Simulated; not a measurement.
# EuCd: parallel and opposed starts, part 2 of 2

Aim: find out whether EuCd carries moments, and which collinear order costs least.

Plane-wave spin-polarised DFT; first run at PBEsol with U = 6 eV on Eu f; each input names its own settings.

So far, largest site moment (μB): step 2 (start 1: ferro +) 6.97; step 3 (run 2 (antiferro q=(1/2,1/2,1/2) +−)) 6.96.

## Step 4: Order 3, typed as antiferro q=(0,1/2,1/2) +−

Level of this step: PBEsol with U = 6 eV on Eu f; plane-wave spin-polarised DFT, collinear, default PAW files, self-consistent single point.

A self-consistent run from these starting moments shows which magnetic state they lead to.

The cell is doubled to 4 atoms to hold this order.

This run holds the same structure in another cell (a 7.834 → 3.917 Å, b 5.539 → 7.834 Å, α 60.0 → 45.0°, β 45.0 → 90.0°, γ 45.0 → 90.0°).

Contents of input.yaml:

```yaml
crystal:
  lattice:
    - [3.91685441, 0.0, 0.0]
    - [0.0, 7.83370882, 0.0]
    - [0.0, 3.91685441, 3.91685441]
  atoms:
    - { symbol: Eu, position: [0.5, 0.0, 0.5], spin: 7.0 }
    - { symbol: Eu, position: [0.5, 0.5, 0.5], spin: -7.0 }
    - { symbol: Cd, position: [0.0, 0.0, 0.0] }
    - { symbol: Cd, position: [0.0, 0.5, 0.0] }
magnetization:
  spin_polarized: true
kpoints:
  mp_grid: { grid: [10, 5, 10] }
hamiltonian:
  xc: pbesol
  hubbard:
    sites: [{ species: Eu, l: f, u_eff: 6.0 }]
    projectors: ortho-atomic
scf:
  occupations: { method: fermi_dirac, width: 0.1 }
  lower_state_search: "off"
checkpoint:
  write: ground.run
  compress: false
  write_wavefunctions: false
  write_every: 100000
```

On the command line:

```console
> dft run input.yaml --threads 4 --pin off --max-ram 8192MiB --backend cpu --events-out ev --progress --plain --runs-dir out
```

Numbers of over 12 decimals in the logs are rounded to 6 here.

The log of the run:

```text
[...]
Crystal: 4 atoms, lattice volume = 120.183 Å³
Basis set: ecut = 420 eV, 2369 PW (Γ)
Bands: 53, of which v1, the nominal top of the filled ones, is band 37 counted from 1 (36 counted from 0)
Symmetry: 16 space group operations
[...]
k-points: 72 of 500
[...]
Starting moments: Σ|m| = 14 μB on 2 of 4 sites
[...]
Per-site moments (μB) at R_I (Å): [(7.007362, 1.399239), (-7.007362, 1.399239), (-1.2532097861851173e-15, 1.399239), (1.1179303202227163e-15, 1.399239)]
Free energy (F): -33697.869621 eV
[...]
Internal energy: -33697.795280 eV  (E = F + TS)
E sigma→0 (E₀):  -33697.832451 eV
Entropy (-TS):   -0.074341 eV (-18.585 meV/atom)
Fermi energy:    11.270058 eV
[...]
Occupation matrices written to <dir>
[key lines of the parts left out:]
SCF converged after 13 iterations
Magnetization: 0.0000 μB (37.0000 up, 37.0000 down)
```

Wall time 5.4 s (4 threads of Intel Xeon 6975P-C (Granite Rapids), shared host); peak memory 1 GiB; 20 s of CPU time.

Site moment by atom:

| atom | site moment (μB) |
| --- | --- |
| Eu1 | 7.01 |
| Eu2 | -7.01 |
| Cd3 | 0.00 |
| Cd4 | 0.00 |

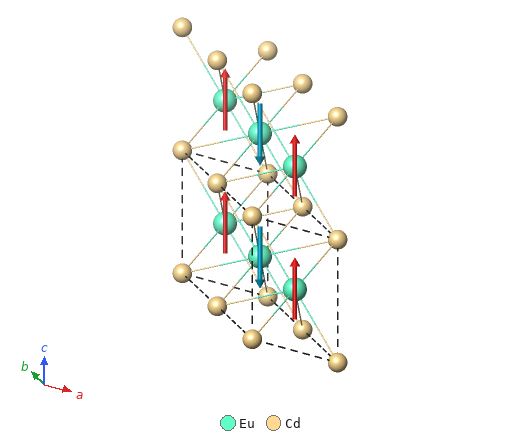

Site moment as arrows, the longest 7.01 μB. Up and down stand for the sign. Arrows give size and sign along the axis of quantisation, drawn up and down the page. The two directions have two colours. 1×1×2 cells are drawn. Some periodic images of atoms are drawn too.

The run ends antiferromagnetic, with moments up to 7.01 μB, 8.76 meV an atom below the first run in free energy.

## Step 5: Start 4: antiferro q=(0,0,1/2) +−

A self-consistent run from these starting moments shows which magnetic state they lead to.

This order needs a doubled cell of 4 atoms.

This run holds the same structure in another cell (b 7.834 → 3.917 Å, c 5.539 → 7.834 Å, α 45.0 → 90.0°).

input.yaml, the sections that differ from step 4:

```yaml
crystal:
  lattice:
    - [3.91685441, 0.0, 0.0]
    - [0.0, 3.91685441, 0.0]
    - [0.0, 0.0, 7.83370882]
  atoms:
    - { symbol: Eu, position: [0.5, 0.5, 0.25], spin: 7.0 }
    - { symbol: Eu, position: [0.5, 0.5, 0.75], spin: -7.0 }
    - { symbol: Cd, position: [0.0, 0.0, 0.0] }
    - { symbol: Cd, position: [0.0, 0.0, 0.5] }
kpoints:
  mp_grid: { grid: [10, 10, 5] }
# magnetization, hamiltonian, scf, checkpoint: as in step 4
```

The log of the run:

```text
[...]
Crystal: 4 atoms, lattice volume = 120.183 Å³
Basis set: ecut = 420 eV, 2355 PW (Γ)
Bands: 53, of which v1, the nominal top of the filled ones, is band 37 counted from 1 (36 counted from 0)
Symmetry: 16 space group operations
[...]
k-points: 63 of 500
[...]
Starting moments: Σ|m| = 14 μB on 2 of 4 sites
[...]
Per-site moments (μB) at R_I (Å): [(6.977099, 1.399239), (-6.977099, 1.399239), (3.316920097311397e-16, 1.399239), (-3.0294910865373637e-16, 1.399239)]
Free energy (F): -33697.839323 eV
[...]
Internal energy: -33697.767174 eV  (E = F + TS)
E sigma→0 (E₀):  -33697.803249 eV
Entropy (-TS):   -0.072149 eV (-18.037 meV/atom)
Fermi energy:    11.297670 eV
[...]
Occupation matrices written to <dir>
[key lines of the parts left out:]
SCF converged after 13 iterations
Magnetization: 0.0000 μB (37.0000 up, 37.0000 down)
```

The job ended after 4.4 s (4 threads; peak memory 0.97 GiB; 17 s of CPU time).

The run ends antiferromagnetic, with moments up to 6.98 μB, 1.18 meV an atom below the first run in free energy.

## Step 6: Energies of the orders

Lowest of the starts tried; no proof of the ground state. Ranking, by row:

| typed order | final state | order kept | energy over the lowest (meV an atom) | energy (meV a magnetic atom) | largest moment (μB) | net moment (μB a cell) | atoms |
| --- | --- | --- | --- | --- | --- | --- | --- |
| antiferro q=(0,1/2,1/2) +- | antiferromagnetic | yes | 0 | 0 | 7.007 | 0 | 4 |
| antiferro q=(0,0,1/2) +- | antiferromagnetic | yes | 7.575 | 15.15 | 6.977 | 0 | 4 |
| ferro + | ferromagnetic | yes | 8.757 | 17.51 | 6.973 | 7.187 | 2 |
| antiferro q=(1/2,1/2,1/2) +- | antiferromagnetic | yes | 10.4 | 20.8 | 6.964 | 0 | 4 |

## Step 7: Check by the couplings

Couplings from a run on the lowest state (constrained moments), the nearest shells, then any above a tenth of the largest J:

| pair | distance (Å) | mean J (meV) | range within the shell (meV) |
| --- | --- | --- | --- |
| Eu–Eu | 3.92 | -0.399 | 0.042 |
| Eu–Eu | 5.54 | -0.387 | 0.028 |
| Eu–Eu | 6.78 | 0.790 | 0 |
| Eu–Eu | 7.83 | 0.262 | 0.042 |
| Eu–Eu | 8.76 | -0.00981 | 0.011 |
| Eu–Eu | 9.59 | -0.118 | 0.0089 |

With E = −Σ J e·e over ordered pairs, summed pair by pair out to 11.08 Å, the orders cost (meV a magnetic atom):

| typed order | self-consistent | from the couplings |
| --- | --- | --- |
| antiferro q=(0,1/2,1/2) +- | 0.0 | 0.0 |
| antiferro q=(0,0,1/2) +- | 15.1 | 13.9 |
| ferro + | 17.5 | 13.1 |
| antiferro q=(1/2,1/2,1/2) +- | 20.8 | 20.5 |

## Step 8: Outcome

```yaml
lowest_state_found: antiferromagnetic (typed antiferro q=(0,1/2,1/2) +−)
largest_site_moment_in_that_state: 7.01 μB
net_moment_a_cell_in_that_state: 0 μB
next_state: antiferromagnetic, 15.1 meV a magnetic atom higher
```

Of the runs that finished, the antiferromagnetic state from the start «antiferro q=(0,1/2,1/2) +−» lies lowest, with moments up to 7.01 μB, 15 meV a magnetic atom below the next, another antiferromagnetic state. The moments on Eu change by no more than 1 % between the orders, so they keep their size. A coupling run on the lowest state with moments reads a negative rotation (-0.18 meV a cell at q = (-0.50, 0.00, -0.50) of its cell, a point of a coarse mesh), so another order, collinear or not, may lie lower; for orders in the ranking the self-consistent energies outweigh this reading. The couplings rank the orders otherwise than the self-consistent runs; why was not tested.

**Limits.** Only free energies at a smearing of 0.1 eV are compared; with states at the Fermi level the differences shift at zero width. Only 4 distinct end states were reached, which is no proof of the ground state: further patterns and wavevectors are not in the ranking. The cell is a computed entry of a database, at its computed volume; whether it is the phase that this substance takes at low temperature was not checked, so the results belong to this structure alone. The program's own search for lower states was off in the run that this rests on. The 4f shell is half filled, so it carries no orbital moment to first order.

[Logs and program files are shortened in this print: banners, set-up blocks, solver, clock and traceback lines can be left out without a mark of their own.]

[Logs are printed without paths, hosts, clocks, repeated set-up lines and the standing remarks that a program may print on its own settings, such as how far it seeks lower states.]

[Hosts, paths, dates, database ids (printed as entryN), source tags and the programs' standing remarks are cut or masked in the printed files.]

[Where a cell is said to come from a database of computed structures, the database is the Materials Project.]
